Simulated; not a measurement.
**Si₂O (triplet): one geometry, many settings at a displaced geometry (v1)**

What do other methods and options give for Si₂O (triplet) at this geometry, and how long do they take?

The runs use an electronic-structure code, Gaussian basis; the settings change from run to run.

41 further runs of the same task are left out: 10 for a known fault of the program, 19 that didn't finish, 12 set aside as unsound or not needed.

## Step 1: The geometry

The geometry is a PBE0/def2-TZVP stationary point (not a proven minimum) with its atoms shifted at random (size 0.040 Å).

3 atoms, charge 0, spin multiplicity 3.

Atoms are counted from 1 here; the program's logs count them from 0.

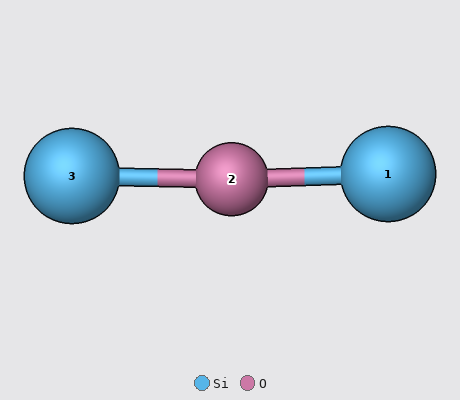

The structure; silicon blue, oxygen pink; atoms are numbered from 1 in the order of the file.

Coordinates:

```
Si   -0.0154   -0.0090    1.6597
O    -0.0163   -0.0252    0.0105
Si    0.0317    0.0342   -1.6702
```

## Step 2: MP2 on UHF/6-31G

in.yaml reads:

```yaml
crystal:
  periodic: [false, false, false]
  atoms:
    - {symbol: Si, position_ang: [-0.015433, -0.009008, 1.659740]}
    - {symbol: O, position_ang: [-0.016266, -0.025151, 0.010487]}
    - {symbol: Si, position_ang: [0.031698, 0.034159, -1.670227]}
basis:
  gaussian: {orbitals: 6-31G}
magnetization: {spin_polarized: true, initial_magnetization: 2}
correlation: {method: mp2, electrons: all}
accuracy: high
```

Started as:

```console
$ dft run in.yaml --threads 1 --pin off --events-out ev --progress --plain --max-ram 2393MiB
```

Output:

```text
Functional definition: HF
  name "HF"
  cite "Fock, Z. Phys. 61, 126 (1930) doi:10.1007/BF01340294"
  parent pbe
  exchange = exact_x
  correlation = 0
694 factors; integrals over basis functions are off by at most 2.9e-9 eV
mean field evaluation 1: about -17755.1466 eV, gradient 2.1e1 eV
mean field evaluation 2: about -17755.3140 eV, gradient 2.2e1 eV
mean field evaluation 4: about -17757.3466 eV, gradient 2.2e0 eV
mean field evaluation 8: about -17757.5223 eV, gradient 1.6e-1 eV
mean field evaluation 16: about -17757.8946 eV, gradient 1.8e0 eV
mean field evaluation 32: about -17756.8618 eV, gradient 5.8e0 eV
mean field evaluation 64: about -17758.2023 eV, gradient 4.2e-4 eV
mean field evaluation 96: about -17758.2023 eV, gradient 3.0e-6 eV
mean field evaluation 128: about -17758.2023 eV, gradient 1.4e-2 eV
mean field evaluation 160: about -17758.2023 eV, gradient 3.1e-6 eV
mean field evaluation 192: about -17758.2000 eV, gradient 1.6e-1 eV
mean field evaluation 224: about -17758.1638 eV, gradient 8.1e-1 eV
mean field evaluation 256: about -17758.0259 eV, gradient 2.6e-4 eV
mean field -17758.20230303 eV, -652.6018976945 hartree, gradient 7.3e-8 eV, S^2 2.013937; 14 other end points of the search recorded, 0 dependent functions left out
reference -17758.20230303 eV, -652.6018976945 hartree; 19, 17 occupied and 16, 18 virtual orbitals, 694 factors
second order -5.24907381 eV of doubles, -0.00000000 eV of singles
Total energy: -17763.45137684 eV, -652.7947975989 hartree
```

It took 4.3 s on 1 thread of Arm Neoverse V2, shared host.

From the report: ⟨S²⟩ of the determinant 2.014 (pure triplet: 2.00).

## Step 3: CCSDT(Q)/B/6-31G

in.yaml, as its differences from that of step 2:

```diff
@@ -9,3 +9,4 @@
 magnetization: {spin_polarized: true, initial_magnetization: 2}
-correlation: {method: mp2, electrons: all}
+hamiltonian: {xc: {name: PBE0}}
+correlation: {method: ccsdt_q_b, electrons: outside_noble_gas, diis_vectors: 2}
 accuracy: high
```

The command is unchanged.

Output:

```text
Functional definition: PBE0
  name "PBE0"
  cite "Adamo & Barone, J. Chem. Phys. 110, 6158 (1999) doi:10.1063/1.478522"
  cite "Perdew, Burke & Ernzerhof, Phys. Rev. Lett. 77, 3865 (1996) doi:10.1103/PhysRevLett.77.3865"
  parent pbe
  parameter a = 0.25
  parameter kappa = 0.804
  parameter beta = 0.06672455060314922
  exchange = (1 - a)*pbe_x(kappa = kappa, mu = beta*pi^2/3) + a*exact_x
  correlation = pbe_c(beta = beta)
694 factors; integrals over basis functions are off by at most 2.9e-9 eV
mean field evaluation 1: about -17784.8905 eV, gradient 3.4e1 eV
mean field evaluation 2: about -17784.9348 eV, gradient 3.4e1 eV
mean field evaluation 4: about -17789.1191 eV, gradient 3.4e0 eV
mean field evaluation 8: about -17789.2174 eV, gradient 2.1e-1 eV
mean field evaluation 16: about -17789.2183 eV, gradient 1.6e-5 eV
mean field evaluation 32: about -17789.2002 eV, gradient 4.2e-1 eV
mean field evaluation 64: about -17781.4599 eV, gradient 7.3e0 eV
mean field -17789.21825774 eV, -653.7417130069 hartree, gradient 6.9e-8 eV, S^2 2.021946; 6 other end points of the search recorded, 0 dependent functions left out
11 core orbitals not correlated: weight in the atoms' cores, before any rotation towards them, 1.000 or more for the frozen orbitals, at most 0.000 for the correlated occupied ones
reference -17757.10166773 eV, -652.5614500934 hartree; 8, 6 occupied and 16, 18 virtual orbitals, 694 factors
second order -6.31449661 eV of doubles, -0.25033907 eV of singles
cycle   1  -6.01821792 eV  change    1.9e-1 eV  update   1.3e-1
cycle   2  -6.43999833 eV  change   -4.2e-1 eV  update   8.3e-2
cycle   3  -6.79164518 eV  change   -3.5e-1 eV  update   3.9e-2
cycle   4  -6.79238762 eV  change   -7.4e-4 eV  update   1.9e-2
cycle   5  -6.83516584 eV  change   -4.3e-2 eV  update   1.3e-2
cycle   6  -6.83328695 eV  change    1.9e-3 eV  update   7.3e-3
cycle   7  -6.82573812 eV  change    7.5e-3 eV  update   4.2e-3
cycle   8  -6.82490837 eV  change    8.3e-4 eV  update   2.8e-3
cycle   9  -6.82096737 eV  change    3.9e-3 eV  update   1.7e-3
cycle  10  -6.82097645 eV  change   -9.1e-6 eV  update   1.1e-3
cycle  11  -6.81967655 eV  change    1.3e-3 eV  update   7.1e-4
cycle  12  -6.81977330 eV  change   -9.7e-5 eV  update   4.9e-4
cycle  13  -6.81907836 eV  change    6.9e-4 eV  update   3.8e-4
cycle  14  -6.81903153 eV  change    4.7e-5 eV  update   2.9e-4
cycle  15  -6.81855100 eV  change    4.8e-4 eV  update   2.4e-4
cycle  16  -6.81852559 eV  change    2.5e-5 eV  update   1.7e-4
cycle  17  -6.81829279 eV  change    2.3e-4 eV  update   1.2e-4
cycle  18  -6.81833169 eV  change   -3.9e-5 eV  update   8.0e-5
cycle  19  -6.81829194 eV  change    4.0e-5 eV  update   5.2e-5
cycle  20  -6.81834343 eV  change   -5.1e-5 eV  update   3.7e-5
cycle  21  -6.81834218 eV  change    1.3e-6 eV  update   2.6e-5
cycle  22  -6.81837938 eV  change   -3.7e-5 eV  update   2.1e-5
cycle  23  -6.81838711 eV  change   -7.7e-6 eV  update   1.6e-5
cycle  24  -6.81841259 eV  change   -2.5e-5 eV  update   1.3e-5
cycle  25  -6.81841529 eV  change   -2.7e-6 eV  update   9.7e-6
cycle  26  -6.81842906 eV  change   -1.4e-5 eV  update   7.3e-6
cycle  27  -6.81842751 eV  change    1.6e-6 eV  update   4.9e-6
cycle  28  -6.81843117 eV  change   -3.7e-6 eV  update   3.5e-6
cycle  29  -6.81842831 eV  change    2.9e-6 eV  update   2.5e-6
cycle  30  -6.81842908 eV  change   -7.7e-7 eV  update   1.8e-6
cycle  31  -6.81842714 eV  change    1.9e-6 eV  update   1.5e-6
cycle  32  -6.81842689 eV  change    2.5e-7 eV  update   1.1e-6
cycle  33  -6.81842525 eV  change    1.6e-6 eV  update   9.2e-7
cycle  34  -6.81842521 eV  change    4.6e-8 eV  update   6.7e-7
cycle  35  -6.81842413 eV  change    1.1e-6 eV  update   5.5e-7
cycle  36  -6.81842405 eV  change    8.0e-8 eV  update   3.9e-7
cycle  37  -6.81842375 eV  change    3.0e-7 eV  update   2.8e-7
cycle  38  -6.81842395 eV  change   -2.0e-7 eV  update   2.0e-7
cycle  39  -6.81842372 eV  change    2.3e-7 eV  update   1.4e-7
cycle  40  -6.81842378 eV  change   -6.2e-8 eV  update   1.2e-7
cycle  41  -6.81842381 eV  change   -2.9e-8 eV  update   7.6e-8
cycle  42  -6.81842378 eV  change    2.9e-8 eV  update   7.6e-8
cycle  43  -6.81842392 eV  change   -1.4e-7 eV  update   7.0e-8
cycle  44  -6.81842391 eV  change    1.2e-8 eV  update   4.7e-8
cycle  45  -6.81842404 eV  change   -1.3e-7 eV  update   3.8e-8
cycle  46  -6.81842406 eV  change   -2.2e-8 eV  update   1.6e-8
cycle  47  -6.81842407 eV  change   -1.5e-8 eV  update   7.8e-9
cycle  48  -6.81842407 eV  change    3.4e-9 eV  update   3.8e-9
cycle  49  -6.81842407 eV  change   5.3e-10 eV  update   2.7e-9
cycle  50  -6.81842407 eV  change    2.6e-9 eV  update   2.2e-9
cycle  51  -6.81842407 eV  change   7.9e-11 eV  update   1.7e-9
cycle  52  -6.81842406 eV  change    2.0e-9 eV  update   1.5e-9
cycle  53  -6.81842406 eV  change  -3.6e-10 eV  update   1.2e-9
perturbative correction -0.06284463 eV, -0.0023094975 hartree
WARN: these amplitudes may be one of several solutions (largest doubles amplitude 0.33, level shift 1.33 eV)
Total energy: -17763.98293643 eV, -652.8143320536 hartree
```

Wall time 18 s (1 thread of Arm Neoverse V2, shared host); peak memory 0.29 GiB.

From the report: ⟨S²⟩ of the determinant 2.022 (pure triplet: 2.00); correlation -6.8813 eV; T1 0.012; largest double amplitude 0.33. The orbitals are Kohn-Sham ones, so correlation energy and T1 don't compare with those on Hartree-Fock orbitals. The report flags that the cluster equations may have other roots.

## Step 4: MP2 on ROHF/cc-pVDZ

in.yaml reads:

```yaml
crystal:
  periodic: [false, false, false]
  atoms:
    - {symbol: Si, position_ang: [-0.015433, -0.009008, 1.659740]}
    - {symbol: O, position_ang: [-0.016266, -0.025151, 0.010487]}
    - {symbol: Si, position_ang: [0.031698, 0.034159, -1.670227]}
basis:
  gaussian: {orbitals: cc-pVDZ}
magnetization: {spin_polarized: false, initial_magnetization: 2}
correlation: {method: mp2, electrons: valence}
```

The command is unchanged.

Output:

```text
Functional definition: HF
  name "HF"
  cite "Fock, Z. Phys. 61, 126 (1930) doi:10.1007/BF01340294"
  parent pbe
  exchange = exact_x
  correlation = 0
499 factors; integrals over basis functions are off by at most 5.2e-4 eV
mean field evaluation 1: about -17757.6092 eV, gradient 3.0e1 eV
mean field evaluation 2: about -17757.6153 eV, gradient 3.0e1 eV
mean field evaluation 4: about -17759.4518 eV, gradient 1.8e0 eV
mean field evaluation 8: about -17759.4698 eV, gradient 1.7e-1 eV
mean field evaluation 16: about -17760.3821 eV, gradient 9.6e-1 eV
mean field evaluation 32: about -17760.3870 eV, gradient 2.2e-1 eV
mean field evaluation 64: about -17760.3850 eV, gradient 5.1e-1 eV
mean field evaluation 96: about -17760.3850 eV, gradient 5.2e-1 eV
mean field evaluation 128: about -17760.3885 eV, gradient 1.8e-2 eV
mean field evaluation 160: about -17760.3885 eV, gradient 9.6e-5 eV
mean field evaluation 192: about -17760.3885 eV, gradient 4.1e-5 eV
mean field evaluation 224: about -17760.3885 eV, gradient 3.5e-4 eV
mean field evaluation 256: about -17760.3885 eV, gradient 5.5e-6 eV
mean field evaluation 288: about -17760.3885 eV, gradient 3.3e-3 eV
mean field evaluation 320: about -17760.3885 eV, gradient 7.9e-7 eV
mean field evaluation 352: about -17760.3885 eV, gradient 9.6e-6 eV
mean field evaluation 384: about -17760.3885 eV, gradient 7.1e-5 eV
mean field evaluation 416: about -17759.9012 eV, gradient 2.5e0 eV
mean field -17760.38851080 eV, -652.6822393482 hartree, gradient 1.5e-6 eV, S^2 2.000000; 15 other end points of the search recorded, 0 dependent functions left out
mean field evaluation 448: about -17760.6205 eV, gradient 8.3e-2 eV
mean field evaluation 480: about -17760.4519 eV, gradient 3.7e-1 eV
mean field evaluation 512: about -17760.6209 eV, gradient 1.8e-3 eV
11 core orbitals not correlated: weight in the atoms' cores, before any rotation towards them, 1.000 or more for the frozen orbitals, at most 0.000 for the correlated occupied ones
reference -17760.38851080 eV, -652.6822393482 hartree; 8, 6 occupied and 31, 33 virtual orbitals, 499 factors
second order -8.33568521 eV of doubles, -0.12278412 eV of singles
Total energy: -17768.84698013 eV, -652.9930823629 hartree
```

Wall time 18 s (1 thread of Arm Neoverse V2, shared host).

## Step 5: MP2 on ROHF/cc-pVDZ

in.yaml, as its differences from that of step 4:

```diff
@@ -9,2 +9,3 @@
 magnetization: {spin_polarized: false, initial_magnetization: 2}
-correlation: {method: mp2, electrons: valence}
+correlation: {method: mp2, electrons: all}
+accuracy: high
```

Launched as before.

Output:

```text
Functional definition: HF
  name "HF"
  cite "Fock, Z. Phys. 61, 126 (1930) doi:10.1007/BF01340294"
  parent pbe
  exchange = exact_x
  correlation = 0
981 factors; integrals over basis functions are off by at most 3.3e-9 eV
mean field evaluation 1: about -17757.5972 eV, gradient 3.0e1 eV
mean field evaluation 2: about -17757.6120 eV, gradient 3.0e1 eV
mean field evaluation 4: about -17759.4517 eV, gradient 1.8e0 eV
mean field evaluation 8: about -17759.4699 eV, gradient 1.7e-1 eV
mean field evaluation 16: about -17760.3843 eV, gradient 9.6e-1 eV
mean field evaluation 32: about -17760.3886 eV, gradient 4.1e-3 eV
mean field evaluation 64: about -17760.3886 eV, gradient 1.4e-4 eV
mean field evaluation 96: about -17760.2140 eV, gradient 3.1e-1 eV
mean field evaluation 128: about -17760.3886 eV, gradient 1.2e-8 eV
mean field evaluation 160: about -17760.3886 eV, gradient 5.2e-3 eV
mean field evaluation 192: about -17760.3908 eV, gradient 1.1e-1 eV
mean field evaluation 224: about -17760.2088 eV, gradient 3.1e-1 eV
mean field evaluation 256: about -17760.2093 eV, gradient 4.9e-8 eV
mean field -17760.38864622 eV, -652.6822443248 hartree, gradient 2.9e-8 eV, S^2 2.000000; 15 other end points of the search recorded, 0 dependent functions left out
mean field evaluation 288: about -17760.5160 eV, gradient 2.3e0 eV
mean field evaluation 320: about -17760.4774 eV, gradient 3.8e-1 eV
mean field evaluation 352: about -17760.6114 eV, gradient 1.4e0 eV
reference -17760.38864622 eV, -652.6822443248 hartree; 19, 17 occupied and 31, 33 virtual orbitals, 981 factors
second order -8.75747418 eV of doubles, -0.12307860 eV of singles
Total energy: -17769.26919900 eV, -653.0085986200 hartree
```

Wall time 9.5 s (1 thread of Arm Neoverse V2, shared host).

## Step 6: MRCISD+Q(8,6)/6-31G

in.yaml, as its differences from that of step 5:

```diff
@@ -7,5 +7,4 @@
 basis:
-  gaussian: {orbitals: cc-pVDZ}
+  gaussian: {orbitals: 6-31G}
 magnetization: {spin_polarized: false, initial_magnetization: 2}
-correlation: {method: mp2, electrons: all}
-accuracy: high
+correlation: {method: fic_mrcisd_q, electrons: outside_noble_gas, active_space: {window: {electrons: 8, orbitals: 6}}}
```

Launched as before.

Output:

```text
Functional definition: HF
  name "HF"
  cite "Fock, Z. Phys. 61, 126 (1930) doi:10.1007/BF01340294"
  parent pbe
  exchange = exact_x
  correlation = 0
355 factors; integrals over basis functions are off by at most 9.7e-5 eV
mean field evaluation 1: about -17755.2154 eV, gradient 3.1e1 eV
mean field evaluation 2: about -17755.3595 eV, gradient 3.1e1 eV
mean field evaluation 4: about -17757.2353 eV, gradient 1.6e0 eV
mean field evaluation 8: about -17757.2609 eV, gradient 3.0e-1 eV
mean field evaluation 16: about -17756.6921 eV, gradient 6.2e0 eV
mean field evaluation 32: about -17757.9542 eV, gradient 9.0e-4 eV
mean field evaluation 64: about -17758.1391 eV, gradient 1.6e-6 eV
mean field evaluation 96: about -17758.1391 eV, gradient 1.3e-4 eV
mean field evaluation 128: about -17758.1391 eV, gradient 2.3e-7 eV
mean field evaluation 160: about -17758.1391 eV, gradient 5.4e-5 eV
mean field evaluation 192: about -17757.6021 eV, gradient 4.8e0 eV
mean field evaluation 224: about -17758.1391 eV, gradient 8.6e-5 eV
mean field evaluation 256: about -17758.1391 eV, gradient 5.5e-5 eV
mean field evaluation 288: about -17758.1391 eV, gradient 2.9e-6 eV
mean field evaluation 320: about -17758.1386 eV, gradient 1.2e-1 eV
mean field evaluation 352: about -17758.1297 eV, gradient 5.8e-1 eV
mean field -17758.13911716 eV, -652.5995756565 hartree, gradient 2.9e-6 eV, S^2 2.000000; 14 other end points of the search recorded, 0 dependent functions left out
reference -17758.13911716 eV, -652.5995756565 hartree; 19, 17 occupied and 16, 18 virtual orbitals, 355 factors
state -17758.60284773 eV, -652.6166174406 hartree
contracted CI cycle   1: correlation 0.00000000 eV, 0.0000000000 hartree, residual 1.86e1 eV
contracted CI cycle   2: correlation -4.17246940 eV, -0.1533354222 hartree, residual 4.54e0 eV
contracted CI cycle   3: correlation -4.54138836 eV, -0.1668929439 hartree, residual 1.45e0 eV
contracted CI cycle   4: correlation -4.57821431 eV, -0.1682462728 hartree, residual 5.00e-1 eV
contracted CI cycle   5: correlation -4.58387572 eV, -0.1684543255 hartree, residual 2.31e-1 eV
contracted CI cycle   6: correlation -4.58529278 eV, -0.1685064018 hartree, residual 1.29e-1 eV
contracted CI cycle   7: correlation -4.58579104 eV, -0.1685247125 hartree, residual 8.26e-2 eV
contracted CI cycle   8: correlation -4.58596852 eV, -0.1685312347 hartree, residual 5.23e-2 eV
contracted CI cycle   9: correlation -4.58603231 eV, -0.1685335789 hartree, residual 2.94e-2 eV
contracted CI cycle  10: correlation -4.58605136 eV, -0.1685342790 hartree, residual 1.39e-2 eV
contracted CI cycle  11: correlation -4.58605543 eV, -0.1685344286 hartree, residual 6.25e-3 eV
contracted CI cycle  12: correlation -4.58605625 eV, -0.1685344585 hartree, residual 2.64e-3 eV
contracted CI cycle  13: correlation -4.58605638 eV, -0.1685344634 hartree, residual 1.15e-3 eV
state -17758.60284773 eV, -652.6166174406 hartree; corrected -17763.63060845 eV, -652.8013842393 hartree
state -17758.59920451 eV, -652.6164835549 hartree
contracted CI cycle   1: correlation 0.00000000 eV, 0.0000000000 hartree, residual 1.86e1 eV
contracted CI cycle   2: correlation -4.17530460 eV, -0.1534396139 hartree, residual 4.54e0 eV
contracted CI cycle   3: correlation -4.54386692 eV, -0.1669840294 hartree, residual 1.47e0 eV
contracted CI cycle   4: correlation -4.58191469 eV, -0.1683822593 hartree, residual 5.12e-1 eV
contracted CI cycle   5: correlation -4.58777047 eV, -0.1685974550 hartree, residual 2.32e-1 eV
contracted CI cycle   6: correlation -4.58916102 eV, -0.1686485568 hartree, residual 1.25e-1 eV
contracted CI cycle   7: correlation -4.58963324 eV, -0.1686659107 hartree, residual 8.25e-2 eV
contracted CI cycle   8: correlation -4.58981452 eV, -0.1686725727 hartree, residual 5.31e-2 eV
contracted CI cycle   9: correlation -4.58987984 eV, -0.1686749731 hartree, residual 2.90e-2 eV
contracted CI cycle  10: correlation -4.58989809 eV, -0.1686756435 hartree, residual 1.33e-2 eV
contracted CI cycle  11: correlation -4.58990185 eV, -0.1686757818 hartree, residual 6.00e-3 eV
contracted CI cycle  12: correlation -4.58990261 eV, -0.1686758097 hartree, residual 2.51e-3 eV
contracted CI cycle  13: correlation -4.58990273 eV, -0.1686758143 hartree, residual 1.11e-3 eV
state -17758.59920451 eV, -652.6164835549 hartree; corrected -17763.63138230 eV, -652.8014126776 hartree
state -17758.59920451 eV, -652.6164835549 hartree; corrected -17763.63138230 eV, -652.8014126776 hartree
WARN: the results are in doubt because another end's mean lies 0.004 eV lower, and its corrected mean 0.001 eV higher
Total energy: -17763.63138230 eV, -652.8014126776 hartree
In doubt: another end's mean lies 0.004 eV lower, and its corrected mean 0.001 eV higher
```

It took 20 s on 1 thread of Arm Neoverse V2, shared host.

From the report: 112 determinants; active occupations 2.00, 2.00, 1.98, 1.00, 1.00, 0.02. Mind the lines of doubt at the end of the log.

## Step 7: CASSCF(10,6)/cc-pVDZ

in.yaml reads:

```yaml
crystal:
  periodic: [false, false, false]
  atoms:
    - {symbol: Si, position_ang: [-0.015433, -0.009008, 1.659740]}
    - {symbol: O, position_ang: [-0.016266, -0.025151, 0.010487]}
    - {symbol: Si, position_ang: [0.031698, 0.034159, -1.670227]}
basis:
  gaussian: {orbitals: cc-pVDZ}
magnetization: {spin_polarized: false, initial_magnetization: 2}
correlation: {active_space: {window: {electrons: 10, orbitals: 6}}}
output: {forces: true}
```

The command is unchanged.

Output:

```text
Functional definition: HF
  name "HF"
  cite "Fock, Z. Phys. 61, 126 (1930) doi:10.1007/BF01340294"
  parent pbe
  exchange = exact_x
  correlation = 0
499 factors; integrals over basis functions are off by at most 5.2e-4 eV
mean field evaluation 1: about -17757.6092 eV, gradient 3.0e1 eV
mean field evaluation 2: about -17757.6153 eV, gradient 3.0e1 eV
mean field evaluation 4: about -17759.4518 eV, gradient 1.8e0 eV
mean field evaluation 8: about -17759.4698 eV, gradient 1.7e-1 eV
mean field evaluation 16: about -17760.3821 eV, gradient 9.6e-1 eV
mean field evaluation 32: about -17760.3870 eV, gradient 2.2e-1 eV
mean field evaluation 64: about -17760.3850 eV, gradient 5.1e-1 eV
mean field evaluation 96: about -17760.3850 eV, gradient 5.2e-1 eV
mean field evaluation 128: about -17760.3885 eV, gradient 1.8e-2 eV
mean field evaluation 160: about -17760.3885 eV, gradient 9.6e-5 eV
mean field evaluation 192: about -17760.3885 eV, gradient 4.1e-5 eV
mean field evaluation 224: about -17760.3885 eV, gradient 3.5e-4 eV
mean field evaluation 256: about -17760.3885 eV, gradient 5.5e-6 eV
mean field evaluation 288: about -17760.3885 eV, gradient 3.3e-3 eV
mean field evaluation 320: about -17760.3885 eV, gradient 7.9e-7 eV
mean field evaluation 352: about -17760.3885 eV, gradient 9.6e-6 eV
mean field evaluation 384: about -17760.3885 eV, gradient 7.1e-5 eV
mean field evaluation 416: about -17759.9012 eV, gradient 2.5e0 eV
mean field -17760.38851080 eV, -652.6822393482 hartree, gradient 1.5e-6 eV, S^2 2.000000; 15 other end points of the search recorded, 0 dependent functions left out
reference -17760.38851080 eV, -652.6822393482 hartree; 19, 17 occupied and 31, 33 virtual orbitals, 499 factors
state -17760.38874683 eV, -652.6822480221 hartree
the calculation of the forces begins
Total energy: -17760.38874683 eV, -652.6822480221 hartree
Atom 0 at    -0.015433    -0.009008     1.659740 Å, force    -0.009880    -0.009257     0.674893 eV/Å
Atom 1 at    -0.016266    -0.025151     0.010487 Å, force     0.025375     0.031582    -0.866435 eV/Å
Atom 2 at     0.031698     0.034159    -1.670227 Å, force    -0.015495    -0.022325     0.191542 eV/Å
Dipole moment:     0.005956     0.008807    -0.048533 e Å
```

Run time: 20 s. Hardware: 1 thread of Arm Neoverse V2, shared host.

From the report: 36 determinants; active occupations 2.00, 2.00, 2.00, 2.00, 1.00, 1.00.

(Part 1 of 2 ends here.)
